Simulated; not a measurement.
## Formation energy and levels of the hydrogen on a lattice site H_C in SiC (F-43m)

Aim: at which Fermi levels does H_C in SiC (F-43m) change its charge? The model is a cell of 54 host atoms with 1 C taken out and 1 H put in.

Program: an electronic-structure code. Level of theory: place-levels on r2SCAN runs: charge-transition levels and formation energies with image-charge correction and potential alignment at the atomic sites. Results are calculated unless marked as measured.

**Measured values to reproduce.**

“Insight into the structural, elastic and electronic properties of a new orthorhombic 6O-SiC polytype” (2020, pmc:7200658) quotes from earlier work for SiC, cubic 3C zincblende (literature value): band gap (indirect gap) 2.4 eV [literature value; measurement temperature and method not stated].

Most raw output is cut from this account.

## (1) The structure

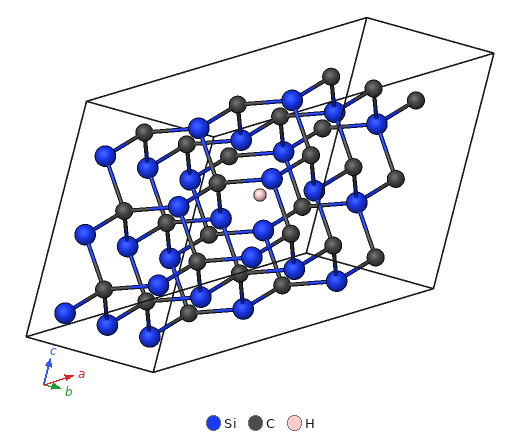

The cell as given, from a free direction (silicon blue, carbon dark grey, hydrogen pink).

The cell holds 54 atoms: 27 Si, 26 C and 1 H. Cell: a = 9.242 Å, b = 9.242 Å, c = 9.242 Å, α = 60.0°, β = 60.0°, γ = 60.0°. It derives from SiC (space group F-43m). Nearest the centre at fractional (0.417, 0.417, 0.417): H28 at 0.00 Å, Si45 at 1.89 Å, Si33 at 1.89 Å, Si29 at 1.89 Å, Si27 at 1.89 Å, C34 at 3.08 Å, C30 at 3.08 Å, C46 at 3.08 Å.

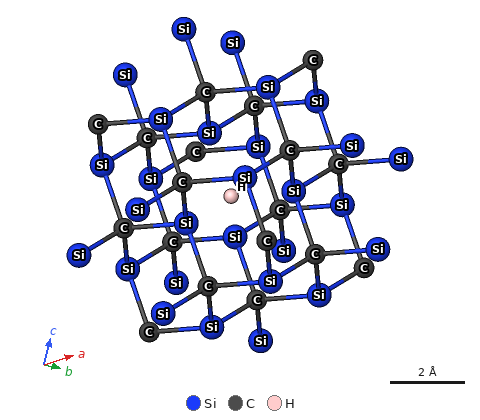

The atoms within 5 Å of the centre.

Known beforehand: the electronic dielectric constant, 7.01, and the static one, 10.34, computed on the host (DFPT, PBEsol, on the LDA cell), and a cell off the functional's own equilibrium shifts the ionic part.

The cell's shortest repeat is 9.2 Å.

## (2) Charge states

Levels follow from differences of total energies between charge states, each relaxed by itself.

Random displacements of about 0.05 Å break the site symmetry at the start, so that the relaxation can reach a distorted minimum if there is one. Forces are taken on a 2×2×2 shifted mesh. The cell holds 1 electron more than the neutral one, with a uniform background that keeps it neutral on the whole.

The sampling was tested on the host first: at the k-points planned (1x1x1 shifted 0.25 0.25 0.25) its energy lies 0.119 eV an atom from the dense-mesh value, so the final energies take a denser sampling.

One state's input; the others differ in charge, spin, start and seed, and in occupations where the table says so.

qm1.relax/input.yaml

```yaml
crystal:
  lattice:
    - [0.0, 6.53484224, 6.53484224]
    - [6.53484224, 0.0, 6.53484224]
    - [6.53484224, 6.53484224, 0.0]
  atoms:
    - { symbol: Si, position: [0.0, 0.0, 0.0] }
    - { symbol: C, position: [0.08333333, 0.08333333, 0.08333333] }
[... 7 atom lines left out ...]
    - { symbol: C, position: [0.08333333, 0.41666667, 0.41666667] }
[... 1 atom line left out ...]
    - { symbol: C, position: [0.08333333, 0.41666667, 0.75] }
[... 3 atom lines left out ...]
    - { symbol: C, position: [0.08333333, 0.75, 0.41666667] }
[... 5 atom lines left out ...]
    - { symbol: C, position: [0.41666667, 0.08333333, 0.41666667] }
[... 1 atom line left out ...]
    - { symbol: C, position: [0.41666667, 0.08333333, 0.75] }
[... 1 atom line left out ...]
    - { symbol: C, position: [0.41666667, 0.41666667, 0.08333333] }
    - { symbol: Si, position: [0.33333333, 0.33333333, 0.33333333] }
    - { symbol: H, position: [0.41666667, 0.41666667, 0.41666667] }
    - { symbol: Si, position: [0.33333333, 0.33333333, 0.66666667] }
    - { symbol: C, position: [0.41666667, 0.41666667, 0.75] }
[... 1 atom line left out ...]
    - { symbol: C, position: [0.41666667, 0.75, 0.08333333] }
    - { symbol: Si, position: [0.33333333, 0.66666667, 0.33333333] }
    - { symbol: C, position: [0.41666667, 0.75, 0.41666667] }
    - { symbol: Si, position: [0.33333333, 0.66666667, 0.66666667] }
[... 4 atom lines left out ...]
    - { symbol: C, position: [0.75, 0.08333333, 0.41666667] }
[... 3 atom lines left out ...]
    - { symbol: C, position: [0.75, 0.41666667, 0.08333333] }
    - { symbol: Si, position: [0.66666667, 0.33333333, 0.33333333] }
    - { symbol: C, position: [0.75, 0.41666667, 0.41666667] }
    - { symbol: Si, position: [0.66666667, 0.33333333, 0.66666667] }
[... 3 atom lines left out ...]
    - { symbol: Si, position: [0.66666667, 0.66666667, 0.33333333] }
[... 2 atom lines left out ...]
    - { symbol: C, position: [0.75, 0.75, 0.75] }
  host:
    repeats: [3, 3, 3]
    atoms:
      - { symbol: Si, position: [0.0, 0.0, 0.0] }
      - { symbol: C, position: [0.25, 0.25, 0.25] }
total_charge: -1
basis:
  ecutwfc: 500
  xc_grid: 2
hamiltonian:
  xc: r2scan
kpoints:
  mp_grid: { grid: [2, 2, 2], shift: [0.5, 0.5, 0.5] }
scf:
  occupations: { method: fixed }
  max_iter: 80
output:
  forces: true
  charged_corrections:
    epsilon: 7.01
    static_epsilon: 10.34
    defect_position: [0.416667, 0.416667, 0.416667]
relax:
  f_tol: 0.02
  max_steps: 80
  random_displacement: { amplitude: 0.05, seed: 8309 }
checkpoint:
  write: "../qm1.relax.run"
  compress: false
  write_wavefunctions: true
  write_every: 100000
```

Command:

```sh
$ dft run input.yaml --threads 4 --pin off --max-ram 7536MiB --backend cpu --events-out ev --progress --plain --runs-dir out
```

The run of this state that the levels use, under r2SCAN:

qm1.point/input.yaml

```yaml
crystal:
  checkpoint: "../qm1.relax.run"
  host: checkpoint
total_charge: -1
basis:
  ecutwfc: 500
  xc_grid: 2
hamiltonian:
  xc: r2scan
kpoints:
  mp_grid: { grid: [2, 2, 2], shift: [0.5, 0.5, 0.5] }
scf:
  occupations: { method: fixed }
  max_iter: 80
output:
  forces: true
  eigenvalues: true
  charged_corrections:
    epsilon: 7.01
    static_epsilon: 10.34
    defect_position: [0.416667, 0.416667, 0.416667]
  eigenstates: { localisation: true }
  populations: true
  band_densities: [{ bands: [v1, v1] }, { bands: [c1, c1] }]
  write_density: true
  write_potential: true
  volumetric_format: npy
  elf: true
checkpoint:
  read: "../qm1.relax.run"
  write: "../qm1.point.run"
  compress: false
  write_wavefunctions: false
  write_every: 100000
```

Relaxations under r2SCAN at a 2×2×2 shifted mesh; times on 4 threads of Arm Neoverse V1, shared host:

```csv
charge,moment (μB),occupations,outcome,steps,largest displacement against the far atoms (Å),time
−1,0,fixed,converged,16,0.97,5.1 min
0,1,fixed,converged,13,0.99,12 min
+1,0,fixed,converged,13,1.03,4.1 min
+2,1,fixed,timeout,16,-,13 min
+3,0,fixed,converged,11,0.28,3.4 min
+4,1,fixed,converged,15,0.28,13 min
−1,2,fixed,converged,14,1.07,12 min
```

Single points under r2SCAN at a 2×2×2 shifted mesh; times on 4 threads of Arm Neoverse V1, shared host:

```csv
charge,moment (μB),occupations,outcome,time
−1,0,fixed,converged,25 s
0,1,fixed,converged,52 s
+1,0,fixed,converged,25 s
+3,0,fixed,converged,22 s
+4,1,fixed,converged,51 s
−1,2,fixed,converged,52 s
```

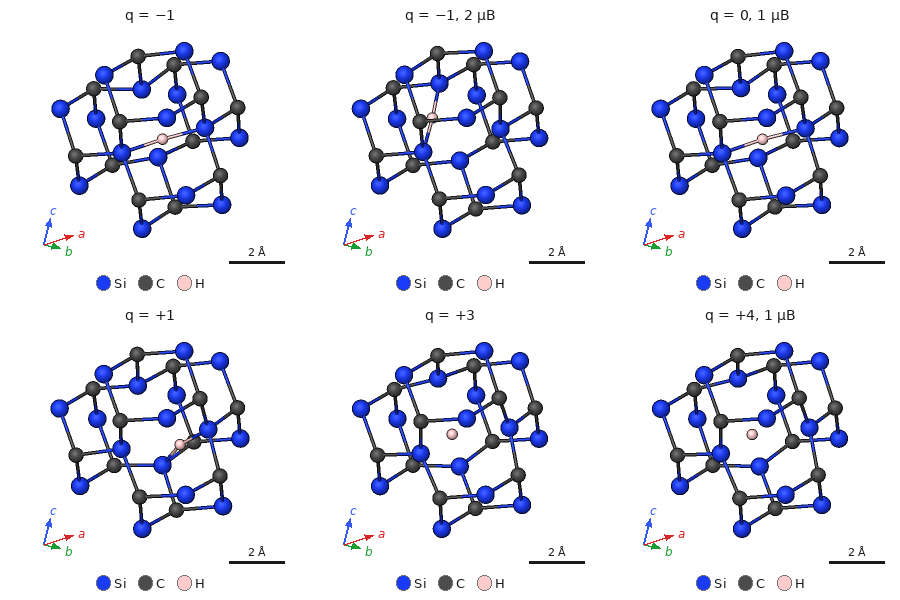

The structures near the centre after relaxation with r2SCAN, by charge.

Distances (Å) from H28 to the nearest atoms after relaxation with r2SCAN:

```csv
charge,moment (μB),1.,2.,3.,4.,5.,6.
−1,0,Si 1.60,Si 1.61,Si 2.48,Si 2.48,C 2.53,C 2.53
−1,2,Si 1.55,Si 1.58,C 2.46,C 2.47,C 2.49,C 2.49
0,1,Si 1.62,Si 1.62,C 2.53,C 2.53,C 2.53,C 2.53
+1,0,Si 1.63,Si 1.64,C 2.49,C 2.50,C 2.50,C 2.50
+3,0,Si 1.81,Si 2.25,Si 2.26,Si 2.26,C 2.88,C 2.88
+4,1,Si 1.79,Si 2.26,Si 2.26,Si 2.26,C 2.87,C 2.87
```

## (3) place-levels, r2SCAN

A charged cell interacts with its images and the background, and its potential has another zero than the host's. place-levels removes the first by a point-charge model, screened by the static dielectric constant since the ions have relaxed around the charge, and the second by comparing potentials at atoms far from the defect.

The host is a run of the defect-free crystal in the same cutoffs, grids and k-points, so that basis and sampling errors cancel in part in the differences. The host is run in a cell of 2 atoms on a matching mesh. Its band edges are searched through the zone by a band path, so the gap is smaller than, or equal to, that on the mesh. Chemical potentials are energies per atom of C (diamond) and H (H2 molecule), run with the same functional and cutoff. Carbon is taken as diamond, which semilocal functionals can put about 0.1 eV an atom over graphite.

levels.point.yaml

```yaml
host:
  run: host.point.run
states: [qm1.point.run, q0_M1.point.run, qp1.point.run, qp3.point.run, qp4_M1.point.run, qm1_M2.point.run]
geometry_from:
  qm1.point.run: qm1.relax.run
  q0_M1.point.run: q0_M1.relax.run
  qp1.point.run: qp1.relax.run
  qp3.point.run: qp3.relax.run
  qp4_M1.point.run: qp4_M1.relax.run
  qm1_M2.point.run: qm1_M2.relax.run
  host.point.run: host.relax.run
chemical_potentials:
  C:
    energy: -251.555749
    dataset: <sha256 of the dataset>
  H:
    energy: -15.945667
    dataset: "<sha256 of the dataset>"
epsilon: 7.01
static_epsilon: 10.34
vertical:
  - { from: qm1.point.run, to: qm1.point_neutral.run }
  - { from: qp1.point.run, to: qp1.point_neutral.run }
  - { from: qp3.point.run, to: qp3.point_neutral.run }
  - { from: qp4_M1.point.run, to: qp4_M1.point_neutral.run }
  - { from: qm1_M2.point.run, to: qm1_M2.point_neutral.run }
```

Command:

```sh
$ dft place-levels levels.point.yaml -- --threads 4 --pin off --max-ram 7536MiB
```

Wall time 0.71 s (4 threads of Arm Neoverse V1, shared host).

Under r2SCAN the gap is 1.71 eV, (+4/+3) -0.02 (outside the gap) (with band filling), (+3/+1) 0.43, (+1/0) 1.62, (0/−1) 1.97 (outside the gap) (with band filling) eV.

Levels between the charges placed, in eV above the valence top:

```csv
,gap (eV),(+4/+3),(+3/+1),(+1/0),(0/−1)
r2SCAN,1.71,-0.02,0.43,1.62,1.97
```

Corrections by state:

```csv
charge,moment (μB),image terms and alignment (eV),band filling (eV),ε used,"over the lowest of its charge, as the program ranks them, band filling apart (eV)"
+4,1.0,2.269,-1.319,10.34,0.000
+3,0.0,1.334,-,10.34,0.000
+1,0.0,0.056,-,10.34,0.000
0,1.0,0.000,-,-,0.000
−1,0.0,0.347,-0.353,10.34,0.000
−1,2.0,0.346,-,10.34,0.131
```

The charged structures listed were also run neutral, and place-levels reads from each pair, by the potential or the spins, how wide the charge is by which they differ; that can be the carrier of either run.

```csv
charge,rms radius (Å),spread where it is widest against the cell (Å),wide from (Å),reading
+4,3.6,2.08,1.31,wide
+3,3.0,1.78,1.31,wide
+1,2.7,1.80,1.31,wide
−1,2.0,1.50,1.31,wide
```

The neutral runs of these pairs need not share the spin of the lowest neutral state, and very wide values only mean spread over the cell.

From the program's caveats on the states, each cut to its opening words:

- charge +4 (1 μB): it parts from the run at its places by a charge that spreads by about 2.1 Å along one vector (1.3 Å or more is wide), by its potential at epsilon 7.01, taken [...]
- charge +4 (1 μB): a band-filling correction moves a carrier to the host's band edge, which changes its energy by -1.319 eV
- charge +4 (1 μB): its alignment with the host at atomic sites is doubtful: the mean over the far sites moves by -0.2825 eV from their farther parts to their nearer, more than [...]
- charge +4 (1 μB), −1 (2 μB): filled levels lie above empty ones at the fixed electron count
- charge +4 (1 μB), 0 (1 μB), −1 (2 μB): flagged: stability check not made
- charge +3, +1: it parts from the run at its places by a charge that spreads by about 1.8 Å along one vector (1.3 Å or more is wide), by its potential at epsilon 7.01, taken [...]
- charge +3: its alignment with the host at atomic sites is doubtful: the mean over the far sites moves by -0.3889 eV from their farther parts to their nearer, more than [...]
- charge +1: its alignment with the host at atomic sites is doubtful: the mean over the far sites moves by -0.1279 eV from their farther parts to their nearer, more than [...]
- charge −1, −1 (2 μB): it parts from the run at its places by a charge that spreads by about 1.5 Å along one vector (1.3 Å or more is wide), by its potential at epsilon 7.01, taken [...]
- charge −1: a band-filling correction moves a carrier to the host's band edge, which changes its energy by -0.353 eV
- charge −1: its alignment with the host at atomic sites is doubtful: the mean over the far sites moves by +0.0799 eV from their farther parts to their nearer, more than [...]
- charge −1 (2 μB): its alignment with the host at atomic sites is doubtful: the mean over the far sites moves by +0.0923 eV from their farther parts to their nearer, more than [...]
- charge −1 (2 μB): its moments are held at its close (magnetization.spin_locking), by a field of 0.020 eV a Bohr magneton, and its energy and levels are of the state that this [...]

Chemical potentials of the elements' reference phases, run alike. Formation energy by charge state (elemental references; gap 1.71 eV):

```csv
charge,at valence top (eV),at conduction bottom (eV),correction included (eV)
+4,2.63,9.48,0.95
+3,2.61,7.75,1.33
+1,3.47,5.18,0.06
0,5.09,5.09,0.00
−1,7.06,5.35,-0.01
```

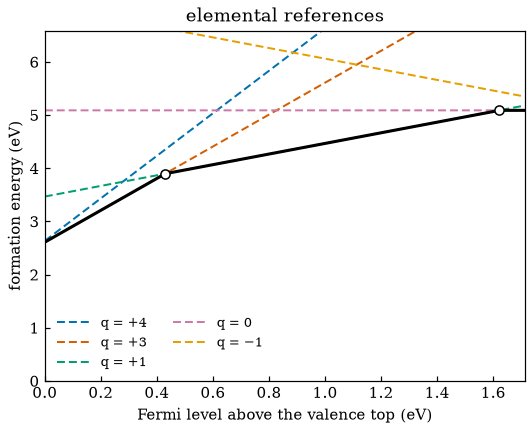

Formation energy against Fermi level; the thick line follows the lowest charge state and circles mark the transition levels.

Charge transition levels, in eV, zero at the valence-band top of the host:

```csv
,conduction bottom,valence top
H_C,1.71,0.00
```

```csv
,level,energy (eV)
H_C,(+4/+3),-0.02
H_C,(+3/+1),0.43
H_C,(+1/0),1.62
H_C,(0/−1),1.97
```

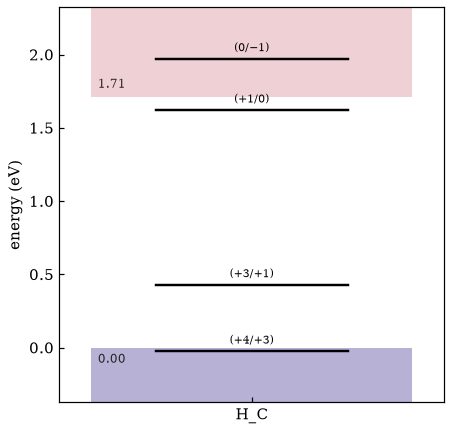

Charge transition levels. Shaded: valence and conduction bands.

## (4) Levels against the band edges, PBEsol

PBEsol on the same structure is run to see how far the result rests on the functional, though not on the errors that semilocal functionals share.

qm1.pbesol/input.yaml

```yaml
crystal:
  checkpoint: "../qm1.relax.run"
  host: checkpoint
total_charge: -1
basis:
  ecutwfc: 420
  xc_grid: 2
hamiltonian:
  xc: pbesol
kpoints:
  mp_grid: { grid: [2, 2, 2], shift: [0.5, 0.5, 0.5] }
scf:
  occupations: { method: fermi_dirac, width: 0.01 }
  max_iter: 80
output:
  forces: true
  eigenvalues: true
  charged_corrections:
    epsilon: 7.01
    static_epsilon: 10.34
    defect_position: [0.416667, 0.416667, 0.416667]
checkpoint:
  write: "../qm1.pbesol.run"
  compress: false
  write_wavefunctions: false
  write_every: 100000
```

It took 27 s on 4 threads; peak memory 1.9 GiB; 1.7 min of CPU time.

levels.pbesol.yaml

```yaml
host:
  run: host.pbesol.run
  levels_from: { run: edges.pbesol.run }
states: [qm1.pbesol.run, q0_M1.pbesol.run, qp1.pbesol.run, qp3.pbesol.run, qp4_M1.pbesol.run, qm1_M2.pbesol.run]
geometry_from:
  qm1.pbesol.run: qm1.relax.run
  q0_M1.pbesol.run: q0_M1.relax.run
  qp1.pbesol.run: qp1.relax.run
  qp3.pbesol.run: qp3.relax.run
  qp4_M1.pbesol.run: qp4_M1.relax.run
  qm1_M2.pbesol.run: qm1_M2.relax.run
  host.pbesol.run: host.relax.run
chemical_potentials:
  C:
    energy: -246.667945
    dataset: <sha256 of the dataset>
  H:
    energy: -15.609288
    dataset: "<sha256 of the dataset>"
```

Command:

```sh
$ dft place-levels levels.pbesol.yaml -- --threads 4 --pin off --max-ram 7536MiB
```

It took 0.41 s on 4 threads.

Under PBEsol the gap is 1.24 eV, (+4/+3) 0.00 (with band filling), (+3/+1) 0.26, (+1/0) 1.40 (outside the gap) (with band filling), (0/−1) 1.35 (outside the gap) (with band filling) eV; the stage before (r2SCAN) gave a gap of 1.71 eV and levels within 0.62 eV of these.

## (5) Cost and result

Levels between neighbouring charges, in eV above each run's own valence top:

```csv
,gap (eV),(+4/+3),(+3/+1),(+1/0),(0/−1),CPU time a state at this stage (restarts are quicker than cold starts)
"r2SCAN, 2×2×2 shifted mesh",1.71,-0.02,0.43,1.62,1.97,2.5 min
"PBEsol on r2SCAN structures, 2×2×2 shifted mesh",1.24,0.00,0.26,1.40,1.35,2.6 min
```

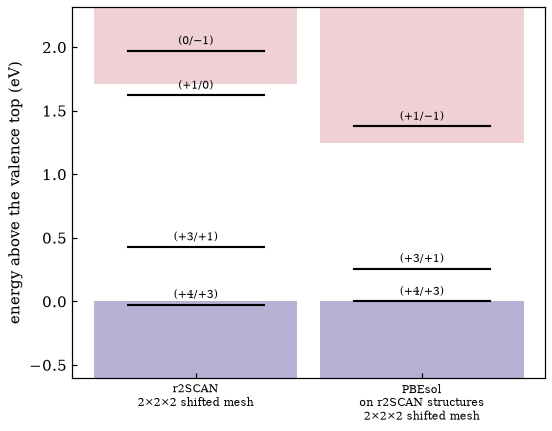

Levels between stable charges at each rung, each against its own band edges (shaded).

## (6) Results

* gap of the host: 1.71 eV (r2SCAN)
* level (plus 4/plus 3): 0.02 eV below the valence top (-1.34 eV above the valence top without the band-filling term)
* level (plus 3/plus 1): 0.43 eV above the valence top
* level (plus 1/0): 1.62 eV above the valence top
* level (0/minus 1): 1.97 eV above the valence top, past the conduction bottom (2.32 eV above the valence top without the band-filling term)
* lowest of the charges placed, just above the valence top (0.02 eV): +3
* lowest of the charges placed, just below the conduction bottom (0.02 eV): 0
* lowest formation energy at mid-gap of the charges run, elemental references: 4.32 eV

**Reading.** Of the charges placed (−1, 0, +1, +3 and +4), the lowest changes at 0.43 eV (+3/+1) and 1.62 eV (+1/0) above the valence top, in a gap of 1.71 eV. (+3/+1) lies nearer to a band edge than the share of the finite-size correction in it (0.64 eV), and that correction holds for a localised charge alone. (+1/0) lies 0.09 eV from a band edge, less than the doubt on such levels. Charge +2 is missing from the list. States placed: +4 at 1 μB; +3 at 0 μB; +1 at 0 μB; 0 at 1 μB; −1 at 0 μB and 2 μB. Other spin states or structures, where not listed, weren't placed. The program finds carriers beyond a band edge of the host and adds a band-filling term at charge −1 (-0.35 eV) and +4 (-1.32 eV); steps to such a charge show no bound level, and a defect level inside a band would be read the same way. Corrections reach 2.3 eV, so the cell is small for these charges and their levels are rough. At charge −1, 0 and +1 the atom put in ends up to 1.0 Å from its starting place, so the name tells the start alone and the levels can join different sites. H is taken at its element; compounds, which aren't counted here, bound the chemical potentials and would shift these formation energies. Charge +2 was tried but is not among the states placed, since no run of it finished at this stage. The program doubts the alignment of potentials for at least one state, a sign that the cell is small. What this leaves open: r2SCAN makes the gap too small and tends to spread out bound carriers.

Comparison with the measured values:

| quantity | measured | PBEsol | r2SCAN |
| --- | --- | --- | --- |
| band gap (least gap of the host) (eV) | 2.4 | 1.24 (-1.16 eV) | 1.71 (-0.69 eV) |

Measured values from pmc:7200658 (2020).

Verdict: For the band gap, of the levels listed nearest comes r2SCAN (-0.69 eV, a clear miss) and farthest PBEsol (-1.16 eV, a clear miss). Local and semilocal functionals usually give gaps below the measured ones. Zero-point and thermal motion shift the measured gap.

[Logs are printed without paths, hosts, clocks, repeated set-up lines and the standing remarks that a program may print on its own settings, such as how far it seeks lower states.]

[Hosts, paths, dates, database ids (printed as entryN), source tags and the programs' standing remarks are cut or masked in the printed files.]

[Where a table of states has a column of steps, it counts the stored structures, which are thinned; the runs took as many ionic steps or more.]

[A defect's name tells the site on which it was built; relaxed atoms can leave that site.]

[For some hosts the program warned that the k-mesh of the response run may be too coarse for force constants and the static dielectric constant; such warnings are not shown here.]
